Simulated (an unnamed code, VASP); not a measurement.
# Cross-check of MoS2 between VASP and the unnamed code, part 2 of 2

One calculation is typed for both programs; each brings its own data sets and cutoff. How far apart do they land?  The cell comes out of the VASP series on this material, whose earlier steps may have relaxed, scaled or displaced it; both programs get it as it stands.

VASP 6.6.1 and the unnamed code.

So far: The structure; the unnamed code: band structure, HSE06.

## 3. VASP: band structure, HSE06

Level of this step: HSE06, no spin polarisation; plane waves and PAW (Mo_sv, S) (VASP).

The same cell, functional, mesh and smearing now go to VASP, with its own data sets and cutoff.

Lines of VASP's logs that name or quote its potential files are left out.

INCAR reads:

```
SYSTEM = MoS2
PREC = Accurate
ENCUT = 400
EDIFF = 1E-06
NELM = 100
ISMEAR = 0
SIGMA = 0.02
LREAL = .FALSE.
ALGO = Normal
LHFCALC = .TRUE.
AEXX = 0.25
GGA = PE
HFSCREEN = 0.2
LASPH = .TRUE.
NBANDS = 19
PRECFOCK = Fast
LORBIT = 11
LWAVE = .FALSE.
LCHARG = .FALSE.
KPAR = 4
ISIF = 2
```

POSCAR reads:

```
MoS2
1.0
    3.1841259980      0.0000000000      0.0000000000
   -1.5920629990      2.7575340030      0.0000000000
    0.0000000000      0.0000000000     17.3346000000
Mo S
1 2
Direct
    0.0000000000      0.0000000000      0.0000000000
    0.3333333330      0.6666666670      0.0890605251
    0.3333333330      0.6666666670      0.9109394749
```

KPOINTS reads:

```
Automatic mesh
0
Gamma
6 6 2
0 0 0
```

KPOINTS_OPT reads:

```
Line mode
8
Line-mode
Reciprocal
  0.00000000   0.00000000   0.00000000 GAMMA
  0.50000000   0.00000000   0.00000000 M

  0.50000000   0.00000000   0.00000000 M
  0.33333333   0.33333333   0.00000000 K

  0.33333333   0.33333333   0.00000000 K
  0.00000000   0.00000000   0.00000000 GAMMA

  0.00000000   0.00000000   0.00000000 GAMMA
  0.00000000   0.00000000   0.50000000 A

  0.00000000   0.00000000   0.50000000 A
  0.50000000   0.00000000   0.50000000 L

  0.50000000   0.00000000   0.50000000 L
  0.33333333   0.33333333   0.50000000 H

  0.33333333   0.33333333   0.50000000 H
  0.00000000   0.00000000   0.50000000 A

  0.50000000   0.00000000   0.50000000 L
  0.50000000   0.00000000   0.00000000 M

  0.33333333   0.33333333   0.00000000 K
  0.33333333   0.33333333   0.50000000 H
```

PAW data sets: Mo_sv and S (PBE family, release 64).

Launch:

```console
> mpirun -np 4 vasp_std
```

Numbers of over 12 decimals in the logs are rounded to 6 here.

Log:

```text
[banner, memory and clock lines left out]
running    4 mpi-ranks, on    1 nodes
 distrk:  each k-point on    1 cores,    4 groups
 distr:  one band on    1 cores,    1 groups

 POSCAR found type information on POSCAR MoS
 POSCAR found :  2 types and       3 ions
 LDA part: xc-table for (Slater+PW92), standard interpolation
 found WAVECAR, reading the header
 POSCAR, INCAR and KPOINTS ok, starting setup
 FFT: planning ... GRIDC
 FFT: planning ... GRID_SOFT
 FFT: planning ... GRID
 reading WAVECAR
 the WAVECAR file was read successfully
 initial charge from wavefunction
 entering main loop
       N       E                     dE             d eps       ncg     rms          rms(c)
DAV:   1    -0.262644078244E+02   -0.26264E+02   -0.67926E-01   620   0.561E+00    0.272E+00
DAV:   2    -0.262394682665E+02    0.24940E-01   -0.14287E-01   568   0.297E+00    0.143E+00
DAV:   3    -0.262427863254E+02   -0.33181E-02   -0.83757E-03   610   0.596E-01    0.696E-01
DAV:   4    -0.262411680771E+02    0.16182E-02   -0.68154E-03   547   0.474E-01    0.339E-01
DAV:   5    -0.262412957853E+02   -0.12771E-03   -0.98863E-04   586   0.215E-01    0.183E-01
DAV:   6    -0.262412533968E+02    0.42389E-04   -0.39177E-04   590   0.128E-01    0.107E-01
DAV:   7    -0.262412665718E+02   -0.13175E-04   -0.21647E-05   595   0.408E-02    0.538E-02
DAV:   8    -0.262412729934E+02   -0.64216E-05   -0.16753E-05   633   0.263E-02    0.263E-02
DAV:   9    -0.262412781509E+02   -0.51575E-05   -0.18076E-06   513   0.998E-03    0.166E-02
DAV:  10    -0.262412825073E+02   -0.43564E-05   -0.87359E-07   484   0.566E-03    0.971E-03
DAV:  11    -0.262412856757E+02   -0.31683E-05   -0.19735E-07   385   0.371E-03    0.529E-03
DAV:  12    -0.262412884145E+02   -0.27388E-05   -0.12665E-07   446   0.215E-03    0.305E-03
DAV:  13    -0.262412901817E+02   -0.17673E-05   -0.56201E-08   372   0.131E-03    0.201E-03
DAV:  14    -0.262412918751E+02   -0.16934E-05   -0.53120E-08   398   0.102E-03    0.140E-03
DAV:  15    -0.262412929948E+02   -0.11197E-05   -0.29454E-08   350   0.729E-04    0.105E-03
DAV:  16    -0.262412939849E+02   -0.99011E-06   -0.31363E-08   379   0.593E-04
   1 F= -.26241294E+02 E0= -.26241294E+02  d E =-.249719E-27
 Start KPOINTS_OPT (optional k-point list driver)
k-point batch [1-14\72]
       N       E                     dE             ncg
DAV:   1    -0.441897409434E+04   -0.12859E+05      692
DAV:   2    -0.689764125922E+04   -0.24787E+04      706
DAV:   3    -0.707657585467E+04   -0.17893E+03      708
DAV:   4    -0.708173977010E+04   -0.51639E+01      673
DAV:   5    -0.708181370246E+04   -0.73932E-01      707
DAV:   6    -0.708181514566E+04   -0.14432E-02      742
DAV:   7    -0.708181518497E+04   -0.39307E-04      721
DAV:   8    -0.708181518645E+04   -0.14848E-05      638
DAV:   9    -0.708181518656E+04   -0.10675E-06      470
[...]
k-point batch [71-72\72]
       N       E                     dE             ncg
DAV:   1     0.100892862766E+05   -0.26145E+04      108
DAV:   2     0.978654782297E+04   -0.30274E+03      104
DAV:   3     0.976760638130E+04   -0.18941E+02      101
DAV:   4     0.976703747839E+04   -0.56890E+00       98
DAV:   5     0.976703133147E+04   -0.61469E-02       98
DAV:   6     0.976703120889E+04   -0.12259E-03       98
DAV:   7     0.976703120502E+04   -0.38671E-05       98
DAV:   8     0.976703120489E+04   -0.12667E-06       58
```

OUTCAR, selected parts (step 3):

```text
ion  position               nearest neighbor table
   1  0.000  0.000  0.000-   2 2.40   3 2.40   2 2.40   3 2.40   2 2.40   3 2.40
   2  0.333  0.667  0.089-   1 2.40   1 2.40   1 2.40
   3  0.333  0.667  0.911-   1 2.40   1 2.40   1 2.40

  LATTYP: Found a hexagonal cell.
 ALAT       =     3.1841259980
 C/A-ratio  =     5.4440684856

 Subroutine GETGRP returns: Found 12 space group operations
 (whereof 12 operations were pure point group operations)

The static configuration has the point symmetry D_3h.

 Found     14 irreducible k-points:

   k-points           NKPTS =     14   k-points in BZ     NKDIM =     72   number of bands    NBANDS=     19

   dimension x,y,z NGX =    24 NGY =   24 NGZ =  120
   dimension x,y,z NGXF=    48 NGYF=   48 NGZF=  240

   ENCUT  =  400.0 eV  29.40 Ry    5.42 a.u.   5.19  5.19 28.27*2*pi/ulx,y,z

   NELECT =      26.0000    total number of electrons

 k-points in reciprocal lattice and weights: Automatic mesh
   0.00000000  0.00000000  0.00000000       0.014
   0.16666667  0.00000000  0.00000000       0.083
   0.33333333  0.00000000  0.00000000       0.083
   0.50000000 -0.00000000  0.00000000       0.042
   0.16666667  0.16666667  0.00000000       0.083
   0.33333333  0.16666667  0.00000000       0.167
   0.33333333  0.33333333  0.00000000       0.028
   0.00000000  0.00000000  0.50000000       0.014
   0.16666667  0.00000000  0.50000000       0.083
[...]
0.33333333  0.16666667  0.50000000       0.167
   0.33333333  0.33333333  0.50000000       0.028

  exchange ACFDT corr.  =         0.00000000  see jH, gK, PRB 81, 115126

 average (electrostatic) potential at core
       1 -77.8777       2 -89.2244       3 -89.2244

 E-fermi :  -1.6956

 k-point     1 :       0.0000    0.0000    0.0000
  band No.  band energies     occupation
    ...
      9      -5.0067      2.00000
     10      -3.9114      2.00000
     11      -3.6495      2.00000
     12      -3.6495      2.00000
     13      -1.8446      2.00000
     14       1.6554      0.00000
     15       1.6554      0.00000
     16       1.9498      0.00000
     17       1.9498      0.00000
     18       4.1526      0.00000
    ...

 k-point     2 :       0.1667    0.0000    0.0000
  band No.  band energies     occupation
    ...
      9      -5.2032      2.00000
     10      -4.5454      2.00000
     11      -4.2683      2.00000
     12      -3.1800      2.00000
     13      -2.2085      2.00000
     14       1.1797      0.00000
     15       1.4871      0.00000
     16       1.5015      0.00000
     17       2.3405      0.00000
     18       4.7479      0.00000
    ...

 k-point     3 :       0.3333    0.0000    0.0000
  band No.  band energies     occupation
    ...
      9      -6.3939      2.00000
     10      -5.1780      2.00000
     11      -3.7722      2.00000
     12      -3.5860      2.00000
     13      -3.0016      2.00000
     14       1.0154      0.00000
     15       1.1880      0.00000
     16       2.4087      0.00000
     17       3.2096      0.00000
     18       6.0503      0.00000
    ...

  Total       -1.3618989     -1.3618989     -0.6513075      0.0000000     -0.0000000      0.0000000
  in kB      -14.3360832    -14.3360832     -6.8560140      0.0000000     -0.0000000      0.0000000
  external PRESSURE =     -11.8427268 kB  Pullay stress =       0.0000000 kB

  energy-cutoff  :      400.00
  volume of cell :      152.20
      direct lattice vectors                 reciprocal lattice vectors
     3.184125998  0.000000000  0.000000000     0.314057924  0.181321427  0.000000000
    -1.592062999  2.757534003  0.000000000     0.000000000  0.362642854  0.000000000
     0.000000000  0.000000000 17.334600000     0.000000000  0.000000000  0.057688092

 POSITION                                       TOTAL-FORCE (eV/Angst)
 -----------------------------------------------------------------------------------
      0.00000      0.00000      0.00000        -0.000000      0.000000      0.000000
     -0.00000      1.83836      1.54383         0.000000     -0.000000     -0.170834
     -0.00000      1.83836     15.79077         0.000000     -0.000000      0.170834
 -----------------------------------------------------------------------------------
    total drift:                                0.000000     -0.000000      0.000002

  FREE ENERGIE OF THE ION-ELECTRON SYSTEM (eV)
  ---------------------------------------------------
  free  energy   TOTEN  =       -26.2412939849 eV

  energy  without entropy=      -26.2412939849  energy(sigma->0) =      -26.24129398

 total charge
# of ion       s       p       d       tot
------------------------------------------
    1        2.293   6.233   3.892  12.418
    2        1.357   2.353   0.000   3.710
    3        1.357   2.353   0.000   3.710
--------------------------------------------------
tot          5.008  10.939   3.892  19.838

[... 3 further parts left out ...]
```

The run ends at a pressure of -1.18 GPa, with forces up to 0.17 eV/Å.

## 4. Side by side

Known differences besides the PAW data sets themselves: exact exchange at q = 0 is treated differently, which shows on coarse meshes; VASP keeps PBE cores, the unnamed code makes them for the functional; the cutoff is 420 eV in the unnamed code and 400 eV in VASP; VASP takes a coarser grid for exact exchange (PRECFOCK = Fast). Total energies have different zeros and are not compared.

Both answers:

```csv
quantity,unnamed code,VASP,difference
pressure (GPa),-1.01,-1.18,+0.17
gap over the path points (eV),2.059,2.075,-0.015
```

Forces (eV/Å; atoms numbered as in POSCAR):

```csv
atom,"unnamed code x, y, z","VASP x, y, z"
Mo1,"0.000, 0.000, 0.000","0.000, 0.000, 0.000"
S2,"0.000, 0.000, -0.143","0.000, 0.000, -0.171"
S3,"0.000, 0.000, 0.143","0.000, 0.000, 0.171"
```

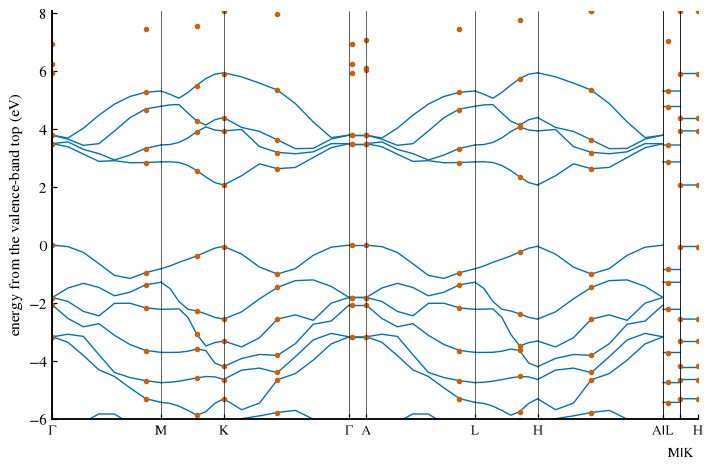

Bands from VASP (lines) and levels from the unnamed code (dots). Dots without a line are higher empty bands that the VASP plot leaves out.

Levels at points of the path, from each program's valence-band top (eV; 4 filled, then empty):

```csv
k (reciprocal lattice),unnamed code,VASP
0.000 0.000 0.000,-2.07 -1.82 -1.82 0.00 3.50 3.50 3.79,-2.07 -1.80 -1.80 0.00 3.50 3.50 3.79
0.429 0.000 0.000,-3.64 -2.15 -1.38 -0.95 2.84 3.33 4.67,-3.63 -2.16 -1.37 -0.95 2.85 3.34 4.70
0.405 0.190 0.000,-3.59 -3.08 -2.26 -0.38 2.56 3.90 4.28,-3.58 -3.08 -2.27 -0.37 2.57 3.92 4.28
0.333 0.333 0.000,-4.18 -3.31 -2.54 -0.05 2.06 3.94 4.39,-4.19 -3.31 -2.55 -0.04 2.07 3.94 4.40
0.190 0.190 0.000,-3.81 -2.56 -1.45 -1.00 2.63 3.19 3.62,-3.80 -2.55 -1.46 -0.99 2.64 3.20 3.63
0.000 0.000 0.071,-2.07 -1.82 -1.82 0.00 3.50 3.50 3.79,-2.07 -1.80 -1.80 0.00 3.50 3.50 3.79
0.000 0.000 0.500,-2.07 -1.82 -1.82 0.00 3.50 3.50 3.79,-2.07 -1.80 -1.80 0.00 3.50 3.50 3.79
0.429 0.000 0.500,-3.64 -2.15 -1.38 -0.95 2.84 3.33 4.67,-3.63 -2.16 -1.37 -0.95 2.85 3.34 4.70
0.381 0.238 0.500,-3.63 -3.48 -2.36 -0.25 2.34 4.08 4.13,-3.63 -3.48 -2.37 -0.24 2.35 4.08 4.14
0.190 0.190 0.500,-3.81 -2.56 -1.45 -1.00 2.63 3.19 3.62,-3.80 -2.55 -1.46 -0.99 2.64 3.20 3.63
```

The forces differ by 13 meV/Å r.m.s., which is 16.0 % of the r.m.s. force of 0.08 eV/Å (both taken over all components). Among the levels compared (up to four filled and three empty ones at each point), filled levels agree within 14 meV and empty ones within 22 meV.

## 5. Looking for the cause

The difference is large enough to ask for its cause, so further runs change the set-up of one program at a time, as the table lists.

```csv
run,r.m.s. force difference (meV/Å)
as above,13
"cores kept as stored, as VASP does",7.7
The unnamed code's larger PAW set (cutoff 640 eV),12
```

Wall times of the further runs, in the table's order: the unnamed code 91 s and the unnamed code 7 min, on 4 threads of Arm Neoverse V1, shared host.

## 6. Outcome

```yaml
r_m_s_force_difference_band_structure_hse06: 13 meV/Å
```

The r.m.s. force difference is 13 meV/Å (band structure, HSE06), beyond the 12 meV/Å picked in this series as the mark of a large difference. For band structure, HSE06: cores kept as stored, as VASP does cuts the r.m.s. force difference from 13 to 7.7 meV/Å; whether that points to the cause isn't shown, since only the unnamed code's side was varied. 1 further run on this material is not shown. How closely two codes agree says nothing of how well the functional describes the real material.

[Lines on the potential files, build, host, timing and source positions are cut from VASP's logs without a mark.]

[Logs are printed without paths, hosts, clocks, repeated set-up lines and the standing remarks that a program may print on its own settings, such as how far it seeks lower states.]

[Hosts, paths, dates, database ids (printed as entryN), source tags and the programs' standing remarks are cut or masked in the printed files.]
